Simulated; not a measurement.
# Structure of Sr₂RuO₄

Sr₂RuO₄ in the tetragonal space group I4/mmm; a = 3.830 Å and c = 12.685 Å. Cell and atoms were relaxed with PBEsol.

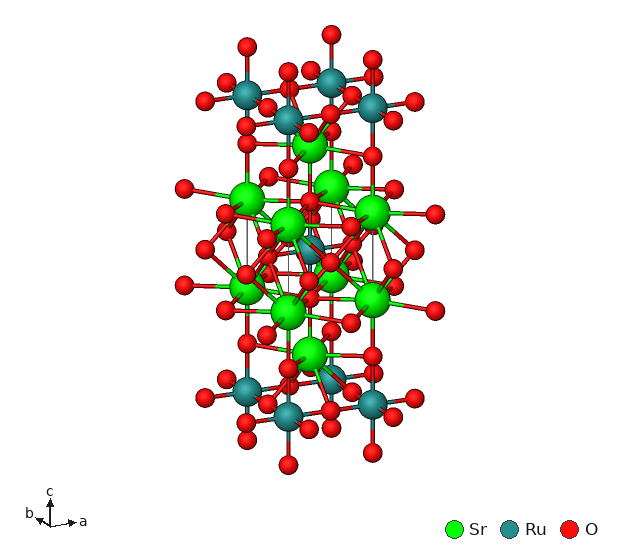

Atoms beyond the cell are drawn where they complete the neighbours of those inside.

Around each Sr lie nine O, one at 2.41 Å and eight at 2.68–2.71 Å. Each Ru has six O neighbours, four at 1.91 Å and two at 2.06 Å, at the corners of a distorted octahedron. The RuO₆ octahedra share corners with one another. The bonds link all atoms into one three-dimensional net.

The conventional cell holds 2 formula units in 186.1 Å³, which makes a density of 6.07 g/cm³.

Run time: 90 s on 8 threads of Arm Neoverse V2, shared host (cell relaxation, PBEsol, Sr2RuO4, 7 atoms, k-mesh 18×18×18, cutoff 420 eV).
